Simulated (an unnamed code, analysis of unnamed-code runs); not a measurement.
# monolayer RhCl3 with a Pd adatom (hollow): binding, spin and levels, part 2 of 3

What does the Pd adatom (hollow) do on monolayer RhCl3: height, moment, energy and levels? Model: a cell of 32 host atoms with 1 Pd put in.

unnamed code; plane-wave PAW DFT, PBE and PBE0; supercells relaxed in a periodic cell with vacuum, the primitive cell and the final single points with the Coulomb interaction cut along the normal.

So far. Step 4 (Band edges against the vacuum level): The band edges were searched for over the zone, on the density of this mesh. The valence top lies 6.57 eV and the conduction bottom 4.92 eV below the vacuum level: a gap of 1.65 eV.

## Step 5: Relaxing the neutral defect

Level of this step: plane-wave PAW DFT, PBE, fully periodic cell with vacuum; relaxation of a defect in a monolayer at fixed charge, a uniform background where charged (unnamed code).

Atoms start from random displacements, so no symmetry is imposed. The relaxation runs in a plain periodic cell, 22 Å high against 37 Å with the cut-off, with 19 Å between the perfect sheet and its image; that is cheaper, but a defect with a dipole feels the field of its images there. Several total moments are run in turn (0 without spin polarisation, the others held), because an open shell can settle in more than one spin state.

File q0.relax_smeared/input.yaml:

```yaml
crystal:
  lattice:
    - [12.14867648, -0.00349949, 0.0]
    - [-6.07232542, 10.52222489, 0.0]
    - [0.0, 0.0, 22.0]
  atoms:
    - { symbol: Rh, position: [0.34015467, 0.00683549, 0.5] }
    - { symbol: Rh, position: [0.00683549, 0.34015467, 0.5] }
    - { symbol: Cl, position: [-0.0035335, 0.4964665, 0.55948188] }
    - { symbol: Cl, position: [0.17350068, 0.35056387, 0.55952013] }
    - { symbol: Cl, position: [0.35056387, 0.17350068, 0.55952013] }
    - { symbol: Cl, position: [0.35052367, 0.35052367, 0.44051812] }
    - { symbol: Cl, position: [0.49642629, 0.17348948, 0.44047987] }
    - { symbol: Cl, position: [0.17348948, 0.49642629, 0.44047987] }
    - { symbol: Rh, position: [0.34015467, 0.50683549, 0.5] }
    - { symbol: Rh, position: [0.00683549, 0.84015467, 0.5] }
    - { symbol: Cl, position: [-0.0035335, 0.9964665, 0.55948188] }
    - { symbol: Cl, position: [0.17350068, 0.85056387, 0.55952013] }
    - { symbol: Cl, position: [0.35056387, 0.67350068, 0.55952013] }
    - { symbol: Cl, position: [0.35052367, 0.85052367, 0.44051812] }
    - { symbol: Cl, position: [0.49642629, 0.67348948, 0.44047987] }
    - { symbol: Cl, position: [0.17348948, 0.99642629, 0.44047987] }
    - { symbol: Rh, position: [0.84015467, 0.00683549, 0.5] }
    - { symbol: Rh, position: [0.50683549, 0.34015467, 0.5] }
    - { symbol: Cl, position: [0.4964665, 0.4964665, 0.55948188] }
    - { symbol: Cl, position: [0.67350068, 0.35056387, 0.55952013] }
    - { symbol: Cl, position: [0.85056387, 0.17350068, 0.55952013] }
    - { symbol: Cl, position: [0.85052367, 0.35052367, 0.44051812] }
    - { symbol: Cl, position: [0.99642629, 0.17348948, 0.44047987] }
    - { symbol: Cl, position: [0.67348948, 0.49642629, 0.44047987] }
    - { symbol: Rh, position: [0.84015467, 0.50683549, 0.5] }
    - { symbol: Rh, position: [0.50683549, 0.84015467, 0.5] }
    - { symbol: Cl, position: [0.4964665, 0.9964665, 0.55948188] }
    - { symbol: Cl, position: [0.67350068, 0.85056387, 0.55952013] }
    - { symbol: Cl, position: [0.85056387, 0.67350068, 0.55952013] }
    - { symbol: Cl, position: [0.85052367, 0.85052367, 0.44051812] }
    - { symbol: Cl, position: [0.99642629, 0.67348948, 0.44047987] }
    - { symbol: Cl, position: [0.67348948, 0.99642629, 0.44047987] }
    - { symbol: Pd, position: [0.333333, 0.333333, 0.62759618] }
basis:
  ecutwfc: 420
  xc_grid: 2
hamiltonian:
  xc: pbe
kpoints:
  mp_grid: { grid: [2, 2, 1] }
scf:
  occupations: { method: fermi_dirac, width: 0.01 }
  max_iter: 100
output:
  forces: true
relax:
  f_tol: 0.02
  max_steps: 80
  random_displacement: { amplitude: 0.08, seed: 495 }
```

Run with:

```sh
$ dft run input.yaml --threads 8 --pin off --max-ram 13189MiB --backend cpu --events-out ev --progress --plain --runs-dir out
```

Numbers of over 12 decimals in the logs are rounded to 6 here.

The program printed:

```text
[...]
Crystal: 33 atoms, lattice volume = 2811.817 Å³
Basis set: ecut = 420 eV, 54827 PW (Γ), exchange–correlation on 180×180×300 points (8 copies of the dense FFT grid, shifted against one another)
Bands: 194, of which v1, the nominal top of the filled ones, is band 161 counted from 1 (160 counted from 0)
Symmetry: 1 space group operations
k-points: 4
[...]
SCF iter   1: F=—  HF=-84121.161006 eV  |F-HF|=—  |Δ(HF+E_count)|=         —  Δρ=2.71e-3  dr2=2.94e-1  ethr=1.77e-3  ⟨swp⟩=7.8  Hψ=3601  notcnv=0  defer=18
[...]
SCF iter   9: F=-84121.125896 eV  HF=-84121.125893 eV  |F-HF|=2.71e-6  |Δ(HF+E_count)|=   1.27e-6  Δρ=1.52e-5  dr2=7.45e-6  ethr=3.11e-9  ⟨swp⟩=2.8  Hψ=2562  notcnv=0
SCF 1 converged in 9 iterations: F = -84121.125896 eV  dr2 = 7.45e-6
[...]
relax step   1: F+E_penalty+E_count = -84121.12589610 eV  Δ(F+E_penalty+E_count) = +0.000e0 eV  max|allowed force component| = 1.479e0 eV/Å  Δτ_max = 0.0000 Å  (9 SCF iters, dr2 threshold 1.00e-5 eV, accepted)
[...]
relax step   2: F+E_penalty+E_count = -84122.06694728 eV  Δ(F+E_penalty+E_count) = -9.411e-1 eV  max|allowed force component| = 6.558e-1 eV/Å  Δτ_max = 0.1775 Å  (9 SCF iters, dr2 threshold 1.00e-4 eV, accepted)
relax step   3: F+E_penalty+E_count = -84122.35391830 eV  Δ(F+E_penalty+E_count) = -2.870e-1 eV  max|allowed force component| = 1.900e-1 eV/Å  Δτ_max = 0.1535 Å  (9 SCF iters, dr2 threshold 2.69e-5 eV, accepted)
relax step   4: F+E_penalty+E_count = -84122.35041506 eV  Δ(F+E_penalty+E_count) = +3.503e-3 eV  max|allowed force component| = 1.768e-1 eV/Å  Δτ_max = 0.0554 Å  (9 SCF iters, dr2 threshold 3.03e-6 eV, rejected (line search))
relax step   5: F+E_penalty+E_count = -84122.36685291 eV  Δ(F+E_penalty+E_count) = -1.293e-2 eV  max|allowed force component| = 2.616e-2 eV/Å  Δτ_max = 0.0276 Å  (10 SCF iters, accepted)
[...]
relax step   6: F+E_penalty+E_count = -84122.36781482 eV  Δ(F+E_penalty+E_count) = -9.619e-4 eV  max|allowed force component| = 1.511e-2 eV/Å  Δτ_max = 0.0160 Å  (9 SCF iters, accepted)
SCF converged after 9 iterations
Free energy (F): -84122.367815 eV
[...]
Internal energy: -84122.367815 eV  (E = F + TS)
E sigma→0 (E₀):  -84122.367815 eV
Fermi energy:    -2.290214 eV
[...]
--- Forces (eV/Å), atoms counted from 1 ---
  atom   1  Rh     0.00646883     0.00389602    -0.00056364
  atom   2  Rh    -0.00347302     0.00337940    -0.00371888
  atom   3  Cl    -0.00585416    -0.00093519    -0.00273464
  atom   4  Cl     0.01157618     0.00205479     0.01510692
  atom   5  Cl     0.00332179     0.00863336     0.00507164
  atom   6  Cl    -0.00303299    -0.00522572     0.00384864
  atom   7  Cl    -0.00235638     0.00773545     0.00183375
  atom   8  Cl     0.00688957     0.00007718     0.00630408
  atom   9  Rh     0.00200919    -0.00448435     0.00593156
  atom  10  Rh     0.00066594     0.00097970     0.00003131
  atom  11  Cl     0.00223220    -0.00219093    -0.00134476
  atom  12  Cl    -0.00317439    -0.00304759     0.00149401
  atom  13  Cl    -0.00278208     0.00459167    -0.00280051
  atom  14  Cl     0.00071883     0.00021475    -0.00485155
  atom  15  Cl     0.00018614    -0.00151204    -0.00203557
  atom  16  Cl    -0.00177177     0.00201556     0.00024771
  atom  17  Rh    -0.00388335    -0.00209743     0.00082107
  atom  18  Rh    -0.00224185    -0.00315069     0.00826649
  atom  19  Cl     0.00127473     0.00576146    -0.01033688
  atom  20  Cl     0.00443804     0.00026095    -0.00474823
  atom  21  Cl     0.00018847    -0.00141428    -0.00071226
  atom  22  Cl    -0.00219702     0.00143532    -0.00805450
  atom  23  Cl     0.00465606     0.00062943    -0.00003990
  atom  24  Cl    -0.00601133    -0.00190007    -0.00136021
  atom  25  Rh     0.00237722    -0.00063011    -0.00031238
  atom  26  Rh     0.00143034     0.00294297     0.00086068
  atom  27  Cl     0.00352854    -0.00460667    -0.00517349
  atom  28  Cl    -0.00178337    -0.00253695    -0.00004804
  atom  29  Cl    -0.00169639    -0.00215097     0.00075753
  atom  30  Cl    -0.00157059     0.00053675     0.00273349
  atom  31  Cl    -0.00292770     0.00293626     0.00167225
  atom  32  Cl     0.00413403    -0.00081834    -0.00099054
  atom  33  Pd    -0.01138138    -0.01141085    -0.00516450
  max |Σ_I F_I| component: 4.17e-5 eV/Å
--- Relaxed structure (6 steps of the walk, 5 accepted, 0 SCFs on fresh bases) ---
  F+E_penalty+E_count = -84122.36781482 eV   max|allowed force component| = 1.511e-2 eV/Å
  atoms:
    - { symbol: Rh, position: [0.340017, 0.006046, 0.499619] }
    - { symbol: Rh, position: [0.006592, 0.339722, 0.499601] }
    - { symbol: Cl, position: [-0.003369, 0.496607, 0.558457] }
    - { symbol: Cl, position: [0.175027, 0.350360, 0.561856] }
    - { symbol: Cl, position: [0.350673, 0.174510, 0.561962] }
    - { symbol: Cl, position: [0.351148, 0.350655, 0.441282] }
    - { symbol: Cl, position: [0.495393, 0.173897, 0.440589] }
    - { symbol: Cl, position: [0.174429, 0.494967, 0.440472] }
    - { symbol: Rh, position: [0.339992, 0.507467, 0.500117] }
    - { symbol: Rh, position: [0.006846, 0.839795, 0.500130] }
    - { symbol: Cl, position: [-0.003832, 0.995791, 0.560019] }
    - { symbol: Cl, position: [0.173656, 0.849666, 0.559346] }
    - { symbol: Cl, position: [0.349062, 0.674420, 0.558798] }
    - { symbol: Cl, position: [0.352671, 0.848076, 0.437958] }
    - { symbol: Cl, position: [0.496089, 0.672465, 0.440095] }
    - { symbol: Cl, position: [0.172999, 0.996509, 0.440724] }
    - { symbol: Rh, position: [0.840230, 0.006509, 0.500143] }
    - { symbol: Rh, position: [0.507874, 0.339495, 0.500178] }
    - { symbol: Cl, position: [0.502536, 0.502117, 0.560960] }
    - { symbol: Cl, position: [0.674917, 0.348684, 0.558871] }
    - { symbol: Cl, position: [0.850204, 0.173356, 0.559381] }
    - { symbol: Cl, position: [0.848554, 0.352245, 0.438016] }
    - { symbol: Cl, position: [0.996881, 0.172617, 0.440715] }
    - { symbol: Cl, position: [0.672902, 0.495541, 0.440119] }
    - { symbol: Rh, position: [0.840456, 0.506684, 0.499220] }
    - { symbol: Rh, position: [0.507069, 0.839995, 0.499203] }
    - { symbol: Cl, position: [0.496779, 0.995963, 0.558516] }
    - { symbol: Cl, position: [0.673101, 0.850579, 0.559843] }
    - { symbol: Cl, position: [0.850934, 0.672681, 0.559826] }
    - { symbol: Cl, position: [0.850383, 0.850006, 0.440695] }
    - { symbol: Cl, position: [0.996550, 0.673916, 0.440169] }
    - { symbol: Cl, position: [0.674318, 0.996240, 0.440227] }
    - { symbol: Pd, position: [0.334877, 0.334285, 0.623578] }
```

The job ended after 3.4 min (8 threads of Arm Neoverse N1, shared host; peak memory 9.1 GiB).

In the next tables energies count from the displaced start, and moves from the positions in the input.

Relaxation path:

| step | energy less that of the first step (eV) | largest force component (eV/Å) |
| --- | --- | --- |
| 1 | 0.0000 | 1.4789 |
| 2 | -0.9411 | 0.6558 |
| 3 | -1.2280 | 0.1900 |
| 4 | -1.2245 | 0.1768 |
| 5 | -1.2410 | 0.0262 |
| 6 | -1.2419 | 0.0151 |

Relaxation step 4 was tried and not accepted.

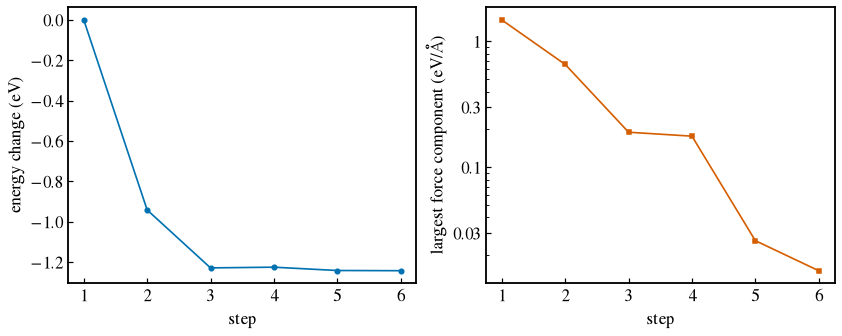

Energy and largest force along the relaxation.

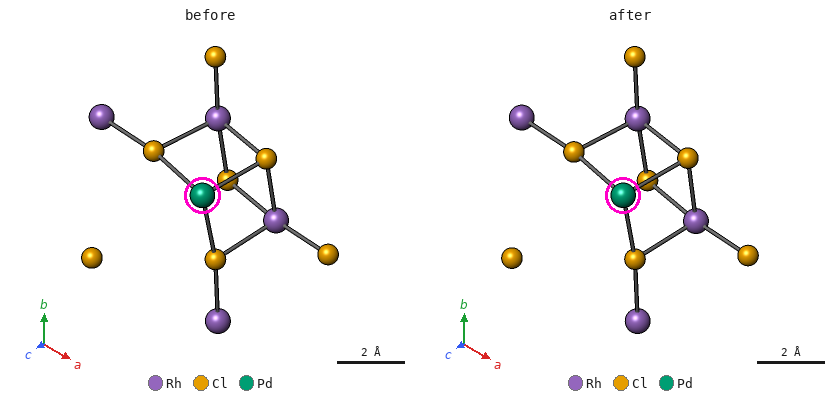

Before and after: the atoms that start within 5 Å of the centre. Pd33, which moves most, is ringed if it is among them. Bonds to atoms that aren't drawn are left out.

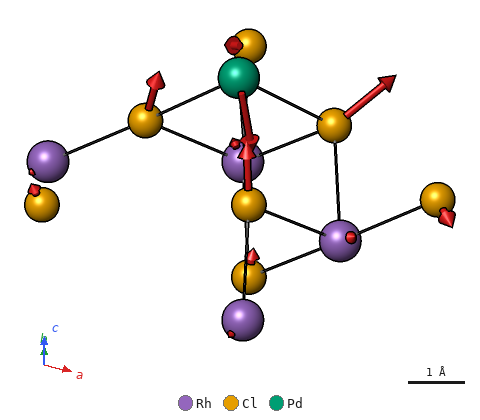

Displacements in the relaxation from the typed sites near the centre, exaggerated, the mean shift taken out; the longest in the cell stands for 0.08 Å. Bonds to atoms that aren't drawn are left out.

The atoms that moved most (Å, from the sites as typed, ahead of the random displacement, the mean shift of all atoms taken out):

| atom | dx | dy | dz | length |
| --- | --- | --- | --- | --- |
| Pd33 | 0.008 | 0.011 | -0.084 | 0.085 |
| Cl19 | 0.035 | 0.060 | 0.037 | 0.079 |
| Cl14 | 0.036 | -0.025 | -0.052 | 0.068 |
| Cl22 | -0.039 | 0.019 | -0.050 | 0.067 |
| Cl5 | -0.009 | 0.012 | 0.058 | 0.060 |
| Cl4 | 0.015 | -0.001 | 0.056 | 0.058 |
| Cl13 | -0.028 | 0.011 | -0.011 | 0.032 |
| Cl20 | 0.024 | -0.019 | -0.010 | 0.032 |

Final coordinates:

```xyz
33
Lattice="12.1487 -0.0035 0.0000 -6.0723 10.5222 0.0000 0.0000 0.0000 22.0000" Properties=species:S:1:pos:R:3
Rh    4.0940    0.0624   10.9916
Rh   -1.9828    3.5746   10.9912
Cl   -3.0565    5.2254   12.2861
Cl   -0.0011    3.6860   12.3608
Cl    3.2005    1.8350   12.3632
Cl    2.1367    3.6884    9.7082
Cl    4.9624    1.8281    9.6930
Cl   -0.8865    5.2075    9.6904
Rh    1.0490    5.3385   11.0026
Rh   -5.0163    8.8365   11.0029
Cl   -6.0933   10.4780   12.3204
Cl   -3.0498    8.9398   12.3056
Cl    0.1453    7.0952   12.2935
Cl   -0.8653    8.9224    9.6351
Cl    1.9434    7.0741    9.6821
Cl   -3.9494   10.4849    9.6959
Rh   10.1682    0.0656   11.0031
Rh    4.1085    3.5705   11.0039
Cl    3.0561    5.2816   12.3411
Cl    6.0820    3.6666   12.2952
Cl    9.2762    1.8211   12.3064
Cl    8.1699    3.7034    9.6364
Cl   11.0626    1.8128    9.6957
Cl    5.1658    5.2118    9.6826
Rh    7.1337    5.3285   10.9829
Rh    1.0595    8.8368   10.9825
Cl   -0.0126   10.4780   12.2873
Cl    3.0123    8.9476   12.3166
Cl    6.2530    7.0751   12.3162
Cl    5.1695    8.9410    9.6953
Cl    8.0145    7.0876    9.6837
Cl    2.1426   10.4803    9.6850
Pd    2.0384    3.5163   13.7187
```

All neutral relaxations:

| moment (μB) | filling | outcome | structures computed | largest displacement from the input (Å) | added thickness (Å) | time |
| --- | --- | --- | --- | --- | --- | --- |
| 0 | smeared | converged | 6 | 0.08 | 1.46 | 3.4 min |
| 2 | smeared | converged | 16 | 0.83 | 1.11 | 24 min |

With the common shift of the atoms taken out, the largest displacement is 0.08 Å, and the sheet with its defect is 1.46 Å thicker than the perfect one.

The adatom ends 1.36 Å above the sheet's highest atom, with Cl5 at 2.45 Å, Cl4 at 2.46 Å, Cl19 at 2.46 Å and Rh18 at 3.41 Å nearest.

(Continued in part 3 of 3.)

[Logs are printed without paths, hosts, clocks, repeated set-up lines and the standing remarks that a program may print on its own settings, such as how far it seeks lower states.]

[Hosts, paths, dates, database ids (printed as entryN), source tags and the programs' standing remarks are cut or masked in the printed files.]

[Maps of the electrostatic potential energy from the unnamed code leave out the sawtooth potential of an applied field or a dipole correction, so their vacuum need not be flat.]
